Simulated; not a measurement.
# Where V_F puts its levels in the gap of BaLiF3 (Pm-3m), part 2 of 2

Charge states of V_F in BaLiF3 (Pm-3m), set against the band edges. Model: a cell of 40 host atoms with 1 F taken out.

Place-levels on PBEsol runs: charge-transition levels and formation energies with image-charge correction and potential alignment at the atomic sites; PAW set soft_1.

So far. Step 6 (Placing the levels, PBEsol, cutoff 460): Under PBEsol the gap is 6.60 eV, (+1/0) 5.48, (0/−1) 6.21 eV; the stage before (PBEsol) gave a gap of 6.60 eV and levels within 0.01 eV of these.

### Step 7. place-levels, PBEsol, cutoff 520

The input, qm1.s3/input.yaml:

```yaml
crystal:
  checkpoint: "../qm1.relax.run"
  host: checkpoint
total_charge: -1
basis:
  ecutwfc: 520
  xc_grid: 2
hamiltonian:
  xc: pbesol
  pseudopotentials: { kind: paw, paw: { folder: soft_1 }, xc_functional: pbe }
kpoints:
  mp_grid: { grid: [1, 1, 1] }
scf:
  occupations: { method: fixed }
  max_iter: 60
output:
  forces: true
  eigenvalues: true
  charged_corrections:
    epsilon: 2.68
    static_epsilon: 15.74
    defect_position: [0.25, 0.5, 0.25]
checkpoint:
  write: "../qm1.s3.run"
  compress: false
  write_wavefunctions: false
  write_every: 100000
```

Elapsed: 4.5 s, on 4 threads of Arm Neoverse V1, shared host; peak memory 0.69 GiB; 16 s of CPU time.

The input, levels.s3.yaml:

```yaml
host:
  run: host.s3.run
states: [qm1.s3.run, q0_M1.s3.run, qp1.s3.run, qm1_M2.s3.run]
geometry_from:
  qm1.s3.run: qm1.relax.run
  q0_M1.s3.run: q0_M1.relax.run
  qp1.s3.run: qp1.relax.run
  qm1_M2.s3.run: qm1_M2.relax.run
```

Command:

```bash
> dft place-levels levels.s3.yaml -- --threads 4 --pin off --max-ram 15073MiB
```

Numbers of over 12 decimals in the logs are rounded to 6 here.

Output:

```text
(+1/0) 5.483 eV above the valence edge, 1.114 eV under the conduction edge
(0/-1) 6.213 eV above the valence edge, 0.384 eV under the conduction edge
  edges by pbesol, gap 6.597 eV; the host is sampled to repeats of 7.92 Å
[... the lines on each state left out ...]
```

It took 0.23 s on 4 threads.

Under PBEsol the gap is 6.60 eV, (+1/0) 5.48, (0/−1) 6.21 eV; the stage before (PBEsol) gave a gap of 6.60 eV and levels within 0.00 eV of these.

### Step 8. place-levels, PBEsol, cutoff 600

qm1.s4/input.yaml, as its differences from qm1.s3/input.yaml of step 7:

```diff
@@ -5,3 +5,3 @@
 basis:
-  ecutwfc: 520
+  ecutwfc: 600
   xc_grid: 2
@@ -23,3 +23,3 @@
 checkpoint:
-  write: "../qm1.s3.run"
+  write: "../qm1.s4.run"
   compress: false
```

Elapsed: 5.9 s, on 4 threads; peak memory 0.79 GiB; 21 s of CPU time.

The input, levels.s4.yaml:

```yaml
host:
  run: host.s4.run
states: [qm1.s4.run, q0_M1.s4.run, qp1.s4.run, qm1_M2.s4.run]
geometry_from:
  qm1.s4.run: qm1.relax.run
  q0_M1.s4.run: q0_M1.relax.run
  qp1.s4.run: qp1.relax.run
  qm1_M2.s4.run: qm1_M2.relax.run
```

Command:

```bash
> dft place-levels levels.s4.yaml -- --threads 4 --pin off --max-ram 15073MiB
```

Output:

```text
(+1/0) 5.482 eV above the valence edge, 1.116 eV under the conduction edge
(0/-1) 6.213 eV above the valence edge, 0.385 eV under the conduction edge
  edges by pbesol, gap 6.597 eV; the host is sampled to repeats of 7.92 Å
[... the lines on each state left out ...]
```

Wall time 0.23 s (4 threads).

Under PBEsol the gap is 6.60 eV, (+1/0) 5.48, (0/−1) 6.21 eV; the stage before (PBEsol) gave a gap of 6.60 eV and levels within 0.00 eV of these.

### Step 9. Placing the levels, PBEsol, cutoff 800

qm1.s5/input.yaml, as its differences from qm1.s4/input.yaml of step 8:

```diff
@@ -5,3 +5,3 @@
 basis:
-  ecutwfc: 600
+  ecutwfc: 800
   xc_grid: 2
@@ -23,3 +23,3 @@
 checkpoint:
-  write: "../qm1.s4.run"
+  write: "../qm1.s5.run"
   compress: false
```

Elapsed: 8.8 s, on 4 threads; peak memory 1.1 GiB.

The input, levels.s5.yaml:

```yaml
host:
  run: host.s5.run
  levels_from: { run: edges.s5.run }
states: [qm1.s5.run, q0_M1.s5.run, qp1.s5.run, qm1_M2.s5.run]
geometry_from:
  qm1.s5.run: qm1.relax.run
  q0_M1.s5.run: q0_M1.relax.run
  qp1.s5.run: qp1.relax.run
  qm1_M2.s5.run: qm1_M2.relax.run
```

Command:

```bash
> dft place-levels levels.s5.yaml -- --threads 4 --pin off --max-ram 15073MiB
```

Output:

```text
(+1/0) 5.501 eV above the valence edge, 1.116 eV under the conduction edge
(0/-1) 6.232 eV above the valence edge, 0.385 eV under the conduction edge
  edges by pbesol of host.levels_from (edges.s5.run), its mesh sampled to repeats of 27.71 Å (the valence edge -0.019 eV and the conduction edge +0.001 eV from those of the host's own run), gap 6.617 eV; the host is sampled to repeats of 7.92 Å
[... the lines on each state left out ...]
```

It took 0.28 s on 4 threads.

Under PBEsol the gap is 6.62 eV, (+1/0) 5.50, (0/−1) 6.23 eV; the stage before (PBEsol) gave a gap of 6.60 eV and levels within 0.02 eV of these.

### Step 10. The ladder

Levels between neighbouring charges, in eV above each run's own valence top:

```csv
,gap (eV),(+1/0),(0/−1),CPU time a state at this stage (restarts are quicker than cold starts)
"PBEsol, zone centre alone",6.60,5.48,6.21,18 s
cutoff 200 eV,6.71,5.78,6.36,9.1 s
cutoff 380 eV,6.60,5.49,6.21,20 s
cutoff 460 eV,6.60,5.48,6.21,24 s
cutoff 520 eV,6.60,5.48,6.21,28 s
cutoff 600 eV,6.60,5.48,6.21,35 s
cutoff 800 eV,6.62,5.50,6.23,56 s
```

Cost of the single points in the series (mean over the states), on Arm Neoverse V1, shared host:

```
      setting  threads  wall time  peak memory (GiB)  SCF cycles  plane waves
cutoff 200 eV        4      2.7 s               0.47          12         3191
cutoff 380 eV        4      5.5 s               0.76          11         8385
cutoff 460 eV        4      6.4 s               0.89          11        11067
cutoff 520 eV        4      7.6 s               0.99          11        13301
cutoff 600 eV        4      9.3 s                1.2          11        16663
cutoff 800 eV        4       15 s                1.6          11        25533
```

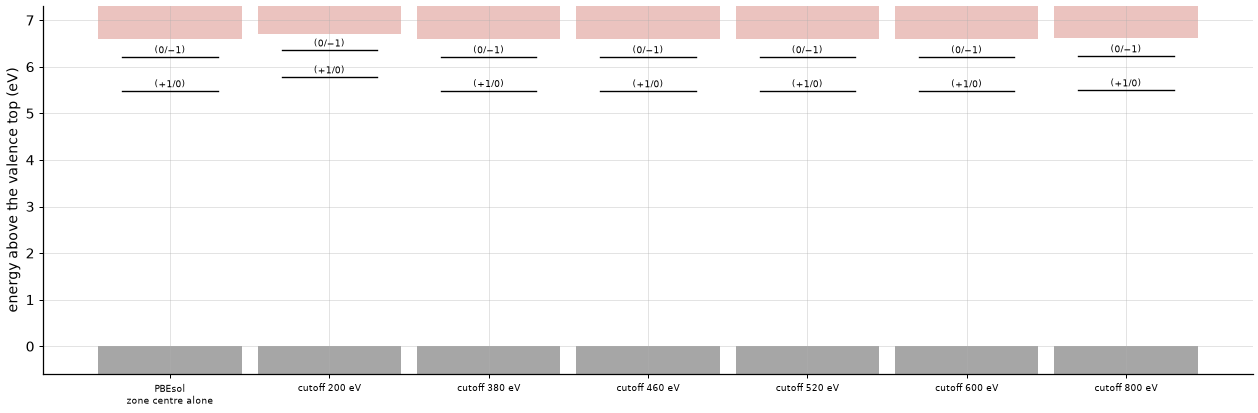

Levels between stable charges at each rung, each against its own band edges (shaded).

### Step 11. Outcome

```json
{
 "gap of the host": "6.60 eV (PBEsol)",
 "level (plus 1/0)": "5.48 eV above the valence top",
 "level (0/minus 1)": "6.21 eV above the valence top",
 "lowest of the charges placed, just above the valence top (0.02 eV)": "+1",
 "lowest of the charges placed, just below the conduction bottom (0.02 eV)": "−1",
 "lowest formation energy at mid-gap of the charges run, elemental references": "4.06 eV"
}
```

Of the charges placed (−1, 0 and +1), the lowest changes at 5.48 eV (+1/0) and 6.21 eV (0/−1) above the valence top, in a gap of 6.60 eV. Charges above +1 and below −1 were not placed, so these runs say nothing of levels that involve them. States placed: +1 at 0 μB; 0 at 1 μB; −1 at 0 μB and 2 μB. Other spin states or structures, where not listed, weren't placed. Against the last setting (cutoff 800 eV) the levels differ by up to 0.28 eV at cutoff 200 eV, 0.02 eV at cutoff 380 eV, 0.02 eV at cutoff 460 eV, 0.02 eV at cutoff 520 eV, 0.02 eV at cutoff 600 eV; coarse members of the series are not the defect's levels. The program doubts the alignment of potentials for at least one state, a sign that the cell is small. Keep in mind: sampling at the zone centre alone can move energies of charged and open-shell states by tenths of an eV or more in cells of this size; the images are only 7.9 Å apart; PBEsol makes the gap too small and tends to spread out bound carriers; where a gas molecule sets a chemical potential or the host's formation energy, its binding is uncorrected; spin–orbit coupling, which can matter with heavy atoms, is left out.

[Logs are printed without paths, hosts, clocks, repeated set-up lines and the standing remarks that a program may print on its own settings, such as how far it seeks lower states.]

[Hosts, paths, dates, database ids (printed as entryN), source tags and the programs' standing remarks are cut or masked in the printed files.]

[Where a table of states has a column of steps, it counts the stored structures, which are thinned; the runs took as many ionic steps or more.]

[A defect's name tells the site on which it was built; relaxed atoms can leave that site.]

[For some hosts the program warned that the k-mesh of the response run may be too coarse for force constants and the static dielectric constant; such warnings are not shown here.]
